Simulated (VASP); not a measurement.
## Lattice of VRu across functionals and dispersion corrections

How close do the usual functionals, with and without dispersion, come to the cell of VRu? The levels: PBEsol, LDA, PBE, r2SCAN and PBEsol + D3(BJ). The start is a cell from a database of measured crystal structures.

Method: PBEsol, spin-polarised from a ferromagnetic start; plane waves and PAW (V_sv, Ru_pv), in the first sound run; inputs show where later runs differ, in VASP 6.6.1.

### Step 1. The structure

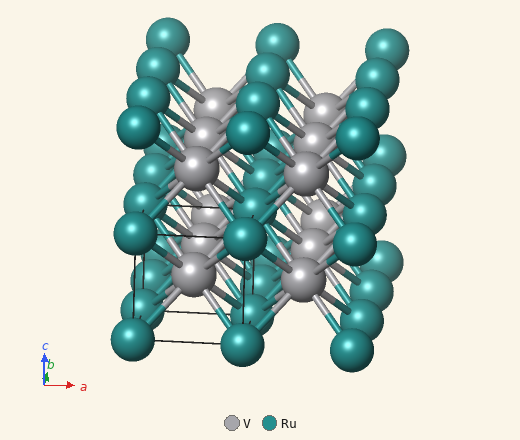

The cell as given, slightly off an axis (vanadium grey, ruthenium teal). 2×3×2 cells are drawn. Some periodic images of atoms are drawn too.

### Step 2. Relaxation with PBEsol

The start need not lie at this functional's minimum. ISIF = 3 frees volume, shape and positions, and EDIFFG sets the threshold on forces and stress at which the search stops. PBEsol restores the gradient expansion of exchange and is tuned for the cells of solids.

The input, INCAR:

```
SYSTEM = VRu
PREC = Accurate
ENCUT = 520
EDIFF = 1E-06
NELM = 100
ISMEAR = -1
SIGMA = 0.05
LREAL = .FALSE.
ALGO = Normal
GGA = PS
NBANDS = 22
ISPIN = 2
MAGMOM = 2 1
LASPH = .TRUE.
LMAXMIX = 4
LORBIT = 11
LWAVE = .FALSE.
LCHARG = .FALSE.
KPAR = 2
IBRION = 2
NSW = 60
ISIF = 3
EDIFFG = -0.01
```

The input, POSCAR:

```
VRu
1.0
    2.9900000000      0.0000000000      0.0000000000
    0.0000000000      2.9900000000      0.0000000000
    0.0000000000      0.0000000000      2.9900000000
V Ru
1 1
Direct
    0.5000000000      0.5000000000      0.5000000000
    0.0000000000      0.0000000000      0.0000000000
```

The input, KPOINTS:

```
Automatic mesh
0
Gamma
8 8 8
0 0 0
```

Potentials, in the order of the species: V_sv and Ru_pv (PBE family, release 64).

The run is started by

```
$ mpirun -np 2 vasp_std
```

The log of the run:

```text
[banner, memory and clock lines left out]
running    2 mpi-ranks, on    1 nodes
 distrk:  each k-point on    1 cores,    2 groups
 distr:  one band on    1 cores,    1 groups

 POSCAR found type information on POSCAR V Ru
 POSCAR found :  2 types and       2 ions
|                                                                             |
|               ----> ADVICE to this user running VASP <----                  |
|                                                                             |
|     You enforced a specific xc type in the INCAR file but a different       |
|     [... a line on the potential file left out ...]
|     I HOPE YOU KNOW WHAT YOU ARE DOING!                                     |
|                                                                             |

 LDA part: xc-table for (Slater+PW92), standard interpolation
 POSCAR, INCAR and KPOINTS ok, starting setup
 FFT: planning ... GRIDC
 FFT: planning ... GRID_SOFT
 FFT: planning ... GRID
 WAVECAR not read
 entering main loop
       N       E                     dE             d eps       ncg     rms          rms(c)
DAV:   1     0.298137406161E+03    0.29814E+03   -0.16198E+04  3104   0.139E+03
DAV:   2    -0.154065784188E+02   -0.31354E+03   -0.30447E+03  3146   0.439E+02
DAV:   3    -0.224264744966E+02   -0.70199E+01   -0.69687E+01  3686   0.764E+01
DAV:   4    -0.224765214898E+02   -0.50047E-01   -0.49986E-01  3476   0.671E+00
DAV:   5    -0.224772169398E+02   -0.69545E-03   -0.69438E-03  3676   0.716E-01    0.254E+01
DAV:   6    -0.232621680750E+02   -0.78495E+00   -0.26260E+01  3212   0.381E+01    0.197E+01
DAV:   7    -0.209570991476E+02    0.23051E+01   -0.33328E+01  3286   0.427E+01    0.921E+00
DAV:   8    -0.202554993105E+02    0.70160E+00   -0.20255E+00  3250   0.104E+01    0.277E+00
DAV:   9    -0.202441979245E+02    0.11301E-01   -0.45675E-02  3440   0.176E+00    0.153E+00
DAV:  10    -0.202371760190E+02    0.70219E-02   -0.34078E-03  3368   0.442E-01    0.990E-01
DAV:  11    -0.202351796916E+02    0.19963E-02   -0.11808E-03  3254   0.352E-01    0.169E-01
DAV:  12    -0.202351048168E+02    0.74875E-04   -0.42359E-04  3386   0.159E-01    0.376E-02
DAV:  13    -0.202351123453E+02   -0.75286E-05   -0.24532E-05  3404   0.347E-02    0.245E-02
DAV:  14    -0.202351225456E+02   -0.10200E-04   -0.27654E-05  3346   0.283E-02    0.161E-02
DAV:  15    -0.202351254750E+02   -0.29294E-05   -0.29134E-06  2026   0.890E-03    0.131E-02
DAV:  16    -0.202351328538E+02   -0.73788E-05   -0.20948E-05  3248   0.229E-02    0.107E-02
DAV:  17    -0.202351382419E+02   -0.53881E-05   -0.29573E-05  3320   0.269E-02    0.590E-03
DAV:  18    -0.202351405235E+02   -0.22816E-05   -0.34864E-05  3314   0.281E-02    0.208E-03
DAV:  19    -0.202351406635E+02   -0.14001E-06   -0.76674E-07  1744   0.752E-03
   1 F= -.20235141E+02 E0= -.20221456E+02  d E =-.202351E+02  mag=     0.0003
 curvature:   0.00 expect dE= 0.000E+00 dE for cont linesearch  0.000E+00
 trial: gam= 0.00000 g(F)=  0.000E+00 g(S)=  0.487E-01 ort = 0.000E+00 (trialstep = 0.100E+01)
 search vector abs. value=  0.487E-01
 bond charge predicted
       N       E                     dE             d eps       ncg     rms          rms(c)
DAV:   1    -0.217657143642E+02   -0.15306E+01   -0.29066E+01  3140   0.616E+01    0.144E+01
DAV:   2    -0.203132685657E+02    0.14524E+01   -0.50056E+00  3140   0.206E+01    0.383E+00
DAV:   3    -0.205375688413E+02   -0.22430E+00   -0.32274E+00  3236   0.123E+01    0.627E+00
DAV:   4    -0.202008156091E+02    0.33675E+00   -0.18690E+00  3328   0.927E+00    0.172E+00
DAV:   5    -0.202034854385E+02   -0.26698E-02   -0.24747E-02  3236   0.136E+00    0.541E-01
DAV:   6    -0.202027760437E+02    0.70939E-03   -0.44282E-03  3236   0.592E-01    0.707E-02
DAV:   7    -0.202028027687E+02   -0.26725E-04   -0.43223E-05  3452   0.565E-02    0.337E-02
DAV:   8    -0.202027928857E+02    0.98831E-05   -0.21490E-06  3048   0.139E-02    0.339E-03
DAV:   9    -0.202027931711E+02   -0.28541E-06   -0.16129E-07  1630   0.348E-03
   2 F= -.20202793E+02 E0= -.20190062E+02  d E =0.323475E-01  mag=     0.0000
 trial-energy change:    0.032347  1 .order    0.034026   -0.048714    0.116767
 step:   0.3073(harm=  0.2944)  dis= 0.00000  next Energy=   -20.242675 (dE=-0.753E-02)
 bond charge predicted
       N       E                     dE             d eps       ncg     rms          rms(c)
DAV:   1    -0.210410119233E+02   -0.83822E+00   -0.14738E+01  3080   0.451E+01    0.819E+00
DAV:   2    -0.203708399250E+02    0.67017E+00   -0.36043E+00  3092   0.153E+01    0.390E+00
DAV:   3    -0.204904610805E+02   -0.11962E+00   -0.31527E+00  3200   0.121E+01    0.517E+00
DAV:   4    -0.202420737552E+02    0.24839E+00   -0.10687E+00  3200   0.668E+00    0.816E-01
DAV:   5    -0.202423996868E+02   -0.32593E-03   -0.95887E-03  3230   0.860E-01    0.369E-01
DAV:   6    -0.202428478311E+02   -0.44814E-03   -0.24273E-03  3344   0.342E-01    0.802E-02
DAV:   7    -0.202428031312E+02    0.44700E-04   -0.21213E-04  3320   0.127E-01    0.300E-02
DAV:   8    -0.202428043292E+02   -0.11981E-05   -0.85966E-06  3206   0.266E-02    0.147E-02
DAV:   9    -0.202428037297E+02    0.59958E-06   -0.29436E-06  2618   0.169E-02
   3 F= -.20242804E+02 E0= -.20229472E+02  d E =-.766307E-02  mag=    -0.0000
 curvature:  -0.15 expect dE=-0.156E-06 dE for cont linesearch -0.156E-06
 trial: gam=-0.00465 g(F)=  0.964E-66 g(S)=  0.106E-05 ort = 0.227E-03 (trialstep = 0.861E+00)
 search vector abs. value=  0.123E-09
 reached required accuracy - stopping structural energy minimisation
```

It took 37 s on 2 MPI ranks of Intel Xeon Platinum 8259CL at 2.50GHz (Skylake/Cascade Lake), shared host; peak memory 0.33 GiB.

The logs omit lines about the potential files and the build; timing stands in the text.

OUTCAR, selected parts (step 2):

```text
ion  position               nearest neighbor table
   1  0.500  0.500  0.500-   2 2.59   2 2.59   2 2.59   2 2.59   2 2.59   2 2.59   2 2.59   2 2.59

  LATTYP: Found a simple cubic cell.
 ALAT       =     2.9900000000

 Subroutine GETGRP returns: Found 48 space group operations
 (whereof 48 operations were pure point group operations)

The static configuration has the point symmetry O_h .

 Found     35 irreducible k-points:

   k-points           NKPTS =     35   k-points in BZ     NKDIM =     35   number of bands    NBANDS=     22

   dimension x,y,z NGX =    24 NGY =   24 NGZ =   24
   dimension x,y,z NGXF=    48 NGYF=   48 NGZF=   48

   ENCUT  =  520.0 eV  38.22 Ry    6.18 a.u.   5.56  5.56  5.56*2*pi/ulx,y,z

   NELECT =      27.0000    total number of electrons

 k-points in reciprocal lattice and weights: Automatic mesh
   0.00000000  0.00000000  0.00000000       0.002
   0.12500000  0.00000000  0.00000000       0.012
   0.25000000  0.00000000  0.00000000       0.012
   0.37500000  0.00000000  0.00000000       0.012
   0.50000000  0.00000000  0.00000000       0.006
   0.12500000  0.12500000  0.00000000       0.023
   0.25000000  0.12500000  0.00000000       0.047
   0.37500000  0.12500000  0.00000000       0.047
   0.50000000  0.12500000  0.00000000       0.023
[...]
0.50000000  0.50000000  0.37500000       0.012
   0.50000000  0.50000000  0.50000000       0.002

 average (electrostatic) potential at core
       1 -68.5814       2 -67.8697

 E-fermi :  12.3349

 spin component 1
 k-point     1 :       0.0000    0.0000    0.0000
  band No.  band energies     occupation
    ...
      9       6.3835      1.00000
     10       6.3835      1.00000
     11      10.1215      1.00000
     12      10.1215      1.00000
     13      10.1215      1.00000
     14      12.9570      0.00000
     15      12.9570      0.00000
     16      14.6202      0.00000
     17      14.6202      0.00000
     18      14.6202      0.00000
    ...

 k-point     2 :       0.1250    0.0000    0.0000
  band No.  band energies     occupation
    ...
      9       6.5492      1.00000
     10       6.6392      1.00000
     11      10.0774      1.00000
     12      10.0774      1.00000
     13      10.2437      1.00000
     14      12.6599      0.00150
     15      13.0653      0.00000
     16      14.0898      0.00000
     17      14.0898      0.00000
     18      14.4384      0.00000
    ...

 k-point     3 :       0.2500    0.0000    0.0000
  band No.  band energies     occupation
    ...
     10       7.3018      1.00000
     11       9.9926      1.00000
     12       9.9926      1.00000
     13      10.5888      1.00000
     14      11.8778      0.99989
     15      13.0700      0.00000
     16      13.0700      0.00000
     17      13.3481      0.00000
     18      13.9513      0.00000
     19      18.1759      0.00000
    ...

 k-point     4 :       0.3750    0.0000    0.0000
  band No.  band energies     occupation
    ...
     12       9.9494      1.00000
     13      10.9109      1.00000
     14      11.0663      1.00000
     15      12.2259      0.89850
     16      12.2259      0.89850
     17      13.3346      0.00000
     18      13.7138      0.00000
     19      15.9596      0.00000
     20      22.2870      0.00000
     21      27.4152      0.00000
    ...

 k-point     5 :       0.5000    0.0000    0.0000
  band No.  band energies     occupation
    ...
     12       9.9503      1.00000
     13      10.3651      1.00000
     14      11.3613      1.00000
     15      11.8973      0.99984
     16      11.8973      0.99984
     17      12.9827      0.00000
     18      14.0541      0.00000
     19      14.8088      0.00000
     20      22.2869      0.00000
     21      28.0788      0.00000
    ...

 k-point     6 :       0.1250    0.1250    0.0000
  band No.  band energies     occupation
    ...
      9       6.7376      1.00000
     10       6.8585      1.00000
     11       9.8303      1.00000
     12       9.9901      1.00000
     13      10.5352      1.00000
     14      12.6636      0.00139
     15      12.9771      0.00000
     16      13.3670      0.00000
     17      13.6016      0.00000
     18      14.6883      0.00000
    ...

  Total       -0.0038311     -0.0038311     -0.0038311     -0.0000000      0.0000000      0.0000000
  in kB       -0.2338685     -0.2338685     -0.2338685     -0.0000000      0.0000000      0.0000000
  external PRESSURE =      -0.2338685 kB  Pullay stress =       0.0000000 kB

  energy-cutoff  :      520.00
  volume of cell :       26.25
      direct lattice vectors                 reciprocal lattice vectors
     2.971813308  0.000000000  0.000000000     0.336494893 -0.000000000  0.000000000
     0.000000000  2.971813308  0.000000000    -0.000000000  0.336494893  0.000000000
    -0.000000000 -0.000000000  2.971813308    -0.000000000 -0.000000000  0.336494893

 POSITION                                       TOTAL-FORCE (eV/Angst)
 -----------------------------------------------------------------------------------
      1.48591      1.48591      1.48591         0.000000     -0.000000      0.000000
      0.00000      0.00000      0.00000        -0.000000      0.000000      0.000000
 -----------------------------------------------------------------------------------
    total drift:                                0.000000      0.000000     -0.000000

  FREE ENERGIE OF THE ION-ELECTRON SYSTEM (eV)
  ---------------------------------------------------
  free  energy   TOTEN  =       -20.2428037297 eV

  energy  without entropy=      -20.2161408010  energy(sigma->0) =      -20.22947227

 reached required accuracy - stopping structural energy minimisation

 total charge
# of ion       s       p       d       tot
------------------------------------------
    1        2.340   6.277   3.027  11.644
    2        0.419   6.317   6.015  12.752
--------------------------------------------------
tot          2.759  12.595   9.042  24.396

 magnetization (x)
# of ion       s       p       d       tot
------------------------------------------
    1        0.000   0.000  -0.000  -0.000
    2        0.000   0.000  -0.000  -0.000
--------------------------------------------------
tot          0.000   0.000  -0.000  -0.000

[... 2 further parts left out ...]
```

CONTCAR:

```
VRu
   1.00000000000000
     2.9718133081571696    0.0000000000000000    0.0000000000000000
     0.0000000000000000    2.9718133081571696    0.0000000000000000
    -0.0000000000000000   -0.0000000000000000    2.9718133081571696
  V               Ru
     1     1
Direct
     0.5000000000000000    0.5000000000000000    0.5000000000000000
     0.0000000000000000    0.0000000000000000    0.0000000000000000
```

The moments of the start collapse, so the state is non-magnetic; other starts or orders were not tried. The k-mesh is coarse for a metal. The PAW data sets were made with PBE, which is usual practice but a small mismatch for other functionals. The run keeps the 48 symmetry operations of its start, so it cannot find a distortion of lower symmetry.

The steps of the relaxation:

| step | energy less that of the first step (eV) | largest force (eV/Å) | pressure (GPa) | volume (Å³) |
| --- | --- | --- | --- | --- |
| 1 | 0.0000 | 0.0000 | -4.92 | 26.73 |
| 2 | 0.0323 | 0.0000 | 12.52 | 25.18 |
| 3 | -0.0077 | 0.0000 | -0.02 | 26.25 |

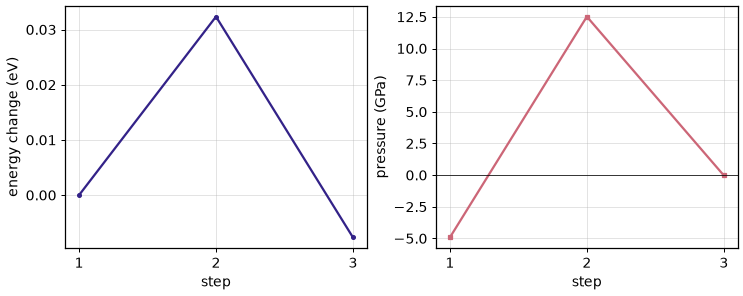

Energy and pressure along the relaxation.

```
conventional cell, symmetrised  before  after  change
                         a (Å)   2.990  2.972  -0.6 %
                         b (Å)   2.990  2.972  -0.6 %
                         c (Å)   2.990  2.972  -0.6 %
              volume (Å³/atom)   13.37  13.12  -1.8 %
```

The relaxed structure:

```cif
data_structure
_symmetry_space_group_name_H-M 'P 1'
_symmetry_Int_Tables_number 1
_cell_length_a 2.9718
_cell_length_b 2.9718
_cell_length_c 2.9718
_cell_angle_alpha 90.000
_cell_angle_beta 90.000
_cell_angle_gamma 90.000
_cell_volume 26.25
loop_
_atom_site_label
_atom_site_type_symbol
_atom_site_fract_x
_atom_site_fract_y
_atom_site_fract_z
_atom_site_occupancy
V1 V 0.50000 0.50000 0.50000 1
Ru2 Ru 0.00000 0.00000 0.00000 1
```

Numbers from this step:

```
electrons                       : 27
bands                           : 22
irreducible k-points            : 35
symmetry operations             : 48
free energy (TOTEN)             : -20.24 eV
energy at zero smearing         : -20.23 eV
Fermi energy                    : 12.33 eV
pressure                        : -0.02339 GPa
metallic                        : yes
SCF cycles over all ionic steps : 37
```

The spin moment in the PAW sphere vanishes on all atoms.

It ends with forces that vanish by symmetry and a pressure of -0.02 GPa. The volume lies -1.8 % from that of the database's start, which holds the thermal and zero-point expansion of its experiment. The conventional cell has a = 2.972 Å. The moments are lost on the way, which shrinks a magnet's cell; a magnetic solution may have been missed.

(Continued in part 2 of 3.)

[Lines on the potential files, build, host, timing and source positions are cut from VASP's logs without a mark.]

[Logs are printed without paths, hosts, clocks, repeated set-up lines and the standing remarks that a program may print on its own settings, such as how far it seeks lower states.]

[Hosts, paths, dates, database ids (printed as entryN), source tags and the programs' standing remarks are cut or masked in the printed files.]

[A measured line is paired with the nearest computed mode of its activity, which favours agreement.]

[In band tables of VASP the shares of atoms and orbitals are scaled to a sum of 1 inside the atoms' spheres.]
